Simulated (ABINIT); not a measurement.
## CsBr (Pm-3m): G0W0 with ABINIT, start to end

How does a plane-wave GW calculation on CsBr (Pm-3m) run from the first input to the gap?

Calculated with ABINIT 10.8.3; PBE and many-body steps on it, plane waves.

The database entry behind the starting cell differs from later determinations by our own check (0.1 to 0.3 % short, probably kX units), so it need not match the best structure at ambient conditions.

## Step 1: The structure

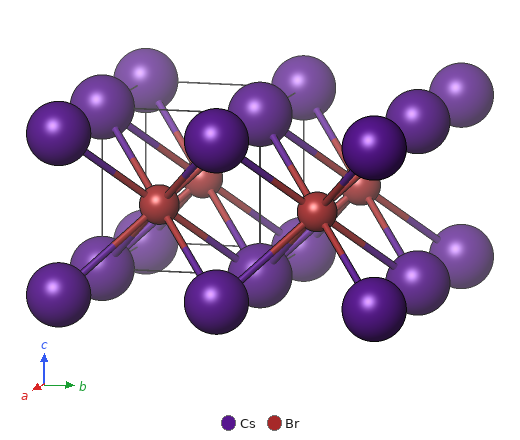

The cell as given, slightly off an axis (caesium purple, bromine red). 2×2×1 cells are drawn. Some periodic images of atoms are drawn too.

As a file:

```cif
data_structure
_symmetry_space_group_name_H-M 'P 1'
_symmetry_Int_Tables_number 1
_cell_length_a 4.2860
_cell_length_b 4.2860
_cell_length_c 4.2860
_cell_angle_alpha 90.000
_cell_angle_beta 90.000
_cell_angle_gamma 90.000
_cell_volume 78.73
loop_
_atom_site_label
_atom_site_type_symbol
_atom_site_fract_x
_atom_site_fract_y
_atom_site_fract_z
_atom_site_occupancy
Cs1 Cs 0.00000 0.00000 0.00000 1
Br2 Br 0.50000 0.50000 0.50000 1
```

The cell and positions come from the Crystallography Open Database and are kept as given unless a step says otherwise.

## Step 2: Ground state

This step: ABINIT 10.8.3; DFT, PBE with spin-orbit coupling, plane waves, norm-conserving pseudopotentials.

The ground-state density comes first.

run.abi

```
acell 3*1.0 Angstrom
rprim 
  4.286000000000 0.000000000000 0.000000000000
  0.000000000000 4.286000000000 0.000000000000
  0.000000000000 0.000000000000 4.286000000000
ntypat 2
znucl 55 35
natom 2
typat 1 2
xred 
  0.000000000000 0.000000000000 0.000000000000
  0.500000000000 0.500000000000 0.500000000000
pp_dirpath "pseudos"
pseudos "Cs.upf, Br.upf"
ecut 19
nspinor 2
ngkpt 4 4 4
nshiftk 1
shiftk 0 0 0
kptopt 1
chksymbreak 0
nband 26
occopt 1
tolvrs 1e-10
nstep 60
prtwf 0
optforces 0
optstress 0
indata_prefix "in"
outdata_prefix "out"
tmpdata_prefix "tmp"
```

Command:

```
$ OMP_NUM_THREADS=1 mpirun -n 4 abinit run.abi > log
```

Numbers of over 12 decimals in the logs are rounded to 6 here.

Output:

```text
.Version 10.8.3 of ABINIT. v10.8.2 released Aug 2026.

 Symmetries : space group Pm -3 m (#221); Bravais cP (primitive cubic)
================================================================================
 Values of the parameters that define the memory need of the present run
     intxc =       0    ionmov =       0      iscf =       7    lmnmax =      24
     lnmax =      24     mgfft =      32  mpssoang =       7    mqgrid =    3001
     natom =       2  nloc_mem =       1    nspden =       1   nspinor =       2
    nsppol =       1      nsym =      48    n1xccc =    2501    ntypat =       2
    occopt =       1   xclevel =       2
-    mband =          26        mffmem =           1         mkmem =           3
       mpw =        2176          nfft =       32768          nkpt =          10
================================================================================
  Rough estimation (10% accuracy) of disk space for files :
================================================================================

--------------------------------------------------------------------------------
------------- Echo of variables that govern the present computation ------------
--------------------------------------------------------------------------------
 -outvars: echo values of preprocessed input variables --------
            acell      1.8897261259E+00  1.8897261259E+00  1.8897261259E+00 Bohr

      chksymbreak           0
             ecut      1.90000000E+01 Hartree
-          fftalg         312

              ixc     -101130
              kpt      0.00000000E+00  0.00000000E+00  0.00000000E+00
                       2.50000000E-01  0.00000000E+00  0.00000000E+00
                       5.00000000E-01  0.00000000E+00  0.00000000E+00
                       2.50000000E-01  2.50000000E-01  0.00000000E+00
                       5.00000000E-01  2.50000000E-01  0.00000000E+00
                       5.00000000E-01  5.00000000E-01  0.00000000E+00
                       2.50000000E-01  2.50000000E-01  2.50000000E-01
                       5.00000000E-01  2.50000000E-01  2.50000000E-01
                       5.00000000E-01  5.00000000E-01  2.50000000E-01
                       5.00000000E-01  5.00000000E-01  5.00000000E-01
         kptrlatt        4    0    0      0    4    0      0    0    4
          kptrlen      3.23974647E+01
P           mkmem           3
            natom           2
            nband          26
            ngfft          32      32      32
             nkpt          10
          nspinor           2
            nstep          60
             nsym          48
           ntypat           2
              occ      1.000000  1.000000  1.000000  1.000000  1.000000  1.000000
                       1.000000  1.000000  1.000000  1.000000  1.000000  1.000000
                       1.000000  1.000000  1.000000  1.000000  0.000000  0.000000
                       0.000000  0.000000  0.000000  0.000000  0.000000  0.000000
                       0.000000  0.000000
        optforces           0
        optstress           0
            prtwf           0
            rprim      4.2860000000E+00  0.0000000000E+00  0.0000000000E+00
                       0.0000000000E+00  4.2860000000E+00  0.0000000000E+00
[...]
spgroup         221

           tolvrs      1.00000000E-10

             xred      0.0000000000E+00  0.0000000000E+00  0.0000000000E+00
[...]
znucl       55.00000   35.00000

================================================================================

 chkinp: Checking input parameters for consistency.

================================================================================
== DATASET  1 ==================================================================
-   mpi_nproc: 4, omp_nthreads: 1 (-1 if OMP is not activated)

--- !DatasetInfo
iteration_state: {dtset: 1, }
dimensions: {natom: 2, nkpt: 10, mband: 26, nsppol: 1, nspinor: 2, nspden: 1, mpw: 2176, }
cutoff_energies: {ecut:  19.0, pawecutdg:  -1.0, }
electrons: {nelect:   1.60000000E+01, charge:   0.00000000E+00, occopt:   1.00000000E+00, tsmear:   1.00000000E-02, }

 Real(R)+Recip(G) space primitive vectors, cartesian coordinates (Bohr,Bohr^-1):
 R(1)=  8.0993662  0.0000000  0.0000000  G(1)=  0.1234665  0.0000000  0.0000000
 R(2)=  0.0000000  8.0993662  0.0000000  G(2)=  0.0000000  0.1234665  0.0000000
 R(3)=  0.0000000  0.0000000  8.0993662  G(3)=  0.0000000  0.0000000  0.1234665
 Unit cell volume ucvol=  5.3131625E+02 bohr^3
 Angles (23,13,12)=  9.00000000E+01  9.00000000E+01  9.00000000E+01 degrees

 getcut: wavevector=  0.0000  0.0000  0.0000  ngfft=  32  32  32
         ecut(hartree)=     19.000   => boxcut(ratio)=   2.01352

--- Pseudopotential description ------------------------------------------------
- Cs Generated using ONCVPSP code by D. R. Hamann
- 55.00000   9.00000  180418                  znucl, zion, pspdat
12 -101130 3 -1 2414                          pspcod,pspxc,lmax,lloc,mmax
     nproj     2     4     4     2
     spin-orbit psp
        nprojso     4     4     4
  pspatm : epsatm=   22.81320947
         --- l  ekb(1:nproj) -->
[...]
1    6.245935    0.791463    0.024011    0.000130
             2    3.752012    0.910315    0.004014    0.000066
[...]
spin-orbit 1   -0.603740    0.408837    0.110243   -0.002269
  spin-orbit 2    0.149627   -0.067521    0.022360   -0.001784
  spin-orbit 3    0.009363    0.004775   -0.000201   -0.000044
 pspatm: atomic psp has been read  and splines computed

- Br Generated using ONCVPSP code by D. R. Hamann
- 35.00000   7.00000  180423                  znucl, zion, pspdat
12 -101130 2 -1 1110                          pspcod,pspxc,lmax,lloc,mmax
     nproj     2     3     3     0
     spin-orbit psp
        nprojso     4     4     0
  pspatm : epsatm=   11.65225461
         --- l  ekb(1:nproj) -->
             0    0.878030    8.455347
             1    5.296960    0.884184    0.010490
             2    2.601663    0.386433    0.000588
  spin-orbit 1    0.408712   -0.253934    0.061012   -0.000372
  spin-orbit 2    0.108928   -0.011508    0.005488   -0.000068
 pspatm: atomic psp has been read  and splines computed

   5.51447425E+02                                ecore*ucvol(ha*bohr**3)
--------------------------------------------------------------------------------

_setup2: Arith. and geom. avg. npw (full set) are    2099.922    2099.881

================================================================================

--- !BeginCycle
iteration_state: {dtset: 1, }
solver: {iscf: 7, nstep: 60, nline: 4, wfoptalg: 0, }
tolerances: {tolvrs: 1.00E-10, }

     iter   Etot(hartree)      deltaE(h)  residm     vres2
 ETOT  1  -39.235813264742    -3.924E+01 2.800E-02 4.923E+01
 ETOT  2  -39.255783939562    -1.997E-02 9.992E-03 1.102E+00
 ETOT  3  -39.256004712521    -2.208E-04 1.250E-03 2.631E-01
 ETOT  4  -39.256043172481    -3.846E-05 3.917E-04 4.936E-03
 ETOT  5  -39.256043764529    -5.920E-07 3.742E-04 1.196E-04
 ETOT  6  -39.256043781397    -1.687E-08 2.501E-04 5.714E-06
 ETOT  7  -39.256043782053    -6.563E-10 3.532E-04 1.194E-07
 ETOT  8  -39.256043782084    -3.082E-11 2.123E-04 1.821E-09
 ETOT  9  -39.256043782085    -1.286E-12 2.497E-04 5.788E-11

 At SCF step    9       vres2   =  5.79E-11 < tolvrs=  1.00E-10 =>converged.

--- !ResultsGS
iteration_state: {dtset: 1, }
comment   : Summary of ground state results
lattice_vectors:
- [  8.0993662,   0.0000000,   0.0000000, ]
- [  0.0000000,   8.0993662,   0.0000000, ]
- [  0.0000000,   0.0000000,   8.0993662, ]
lattice_lengths: [   8.09937,    8.09937,    8.09937, ]
lattice_angles: [ 90.000,  90.000,  90.000, ] # degrees, (23, 13, 12)
lattice_volume:   5.3131625E+02
convergence: {deltae: -1.286E-12, res2:  5.788E-11, residm:  2.497E-04, diffor:  0.000E+00, }
etotal    :  -3.92560438E+01
entropy   :   0.00000000E+00
fermie    :   5.70226678E-02
cartesian_stress_tensor: null
pressure_GPa: null
xred      :
- [  0.0000E+00,   0.0000E+00,   0.0000E+00, Cs]
- [  5.0000E-01,   5.0000E-01,   5.0000E-01, Br]
cartesian_forces: null
force_length_stats: {min: null, max: null, mean: null, }

 Integrated electronic density in atomic spheres:
 ------------------------------------------------
 Atom  Sphere_radius  Integrated_density
    1        2.00000          4.53615299
    2        2.00000          4.27370256
================================================================================

 ----iterations are completed or convergence reached----

 Mean square residual over all n,k,spin=   19.223E-07; max=  24.966E-05
 reduced coordinates (array xred) for    2 atoms
       0.000000000000      0.000000000000      0.000000000000
       0.500000000000      0.500000000000      0.500000000000
 rms dE/dt=  0.0000E+00; max dE/dt=  0.0000E+00; dE/dt below (all hartree)
    1       0.000000000000      0.000000000000      0.000000000000
    2       0.000000000000      0.000000000000      0.000000000000

 cartesian coordinates (angstrom) at end:
    1      0.000000     0.000000     0.000000
    2      2.143000     2.143000     2.143000
 length scales=  1.889726125908  1.889726125908  1.889726125908 bohr
              =  1.000000000000  1.000000000000  1.000000000000 angstroms
 prteigrs : about to open file out_EIG
 Fermi (or HOMO) energy (hartree) =   0.05702   Average Vxc (hartree)=  -0.30068
 Eigenvalues (hartree) for nkpt=  10  k points:
 kpt#   1, nband= 26, wtk=  0.01563, kpt=  0.0000  0.0000  0.0000 (reduced coord)
  -0.67485   -0.67485   -0.40402   -0.40402   -0.22502   -0.22502   -0.16456   -0.16456
  -0.16456   -0.16456    0.03663    0.03663    0.05702    0.05702    0.05702    0.05702
   0.21675    0.21675    0.23136    0.23136    0.23136    0.23136    0.38548    0.38548
   0.38565    0.38706
 prteigrs : prtvol=0 or 1, do not print more k-points.

--- !EnergyTerms
iteration_state     : {dtset: 1, }
comment             : Components of total free energy in Hartree
kinetic             :  9.59540347090224E+00
hartree             :  4.41353871362734E+00
xc                  : -1.21343881357937E+01
Ewald energy        : -2.90079862032438E+01
psp_core            :  1.03788924388030E+00
local_psp           : -1.86017925037633E+01
non_local_psp       :  5.44129163230576E+00
total_energy        : -3.92560437820852E+01
total_energy_eV     : -1.06821136984346E+03
band_energy         : -3.11693188493156E+00

== END DATASET(S) ==============================================================
================================================================================

 -outvars: echo values of variables after computation  --------
           etotal     -3.9256043782E+01
            nband          26
             nkpt          10
          spgroup         221
 [... the other variables as echoed above ...]

 Calculation completed.
```

It took 14 s on 4 MPI ranks of Arm Neoverse V2, shared host; peak memory 0.28 GiB.

This step gave:

- total energy: -1068.2114 eV
- gap: 4.346 eV
- k of the valence top: 0, 0, 0
- k of the conduction bottom: 0, 0, 0
- least direct gap: 4.346 eV

The gap is direct, at Γ.

(Continued in part 2 of 3.)

[Paths, hosts, dates, memory and timing lines, banners, echoed tables and standing remarks are left out of the program output.]

[Logs are printed without paths, hosts, clocks, repeated set-up lines and the standing remarks that a program may print on its own settings, such as how far it seeks lower states.]

[Runs of the session that timed out or met a known fault of the program may be left out.]

[Hosts, paths, dates, database ids (printed as entryN), source tags and the programs' standing remarks are cut or masked in the printed files.]

[G0W0 gaps are taken among the corrected bands and points alone; a level outside them can change the order at an edge.]

[Where the unnamed code stands beside ABINIT at settings called matched, ABINIT's density can come from a denser mesh and the files from another edition; pairs whose starting gaps differed by over 0.03 eV were left out, so agreement reads better than it is.]
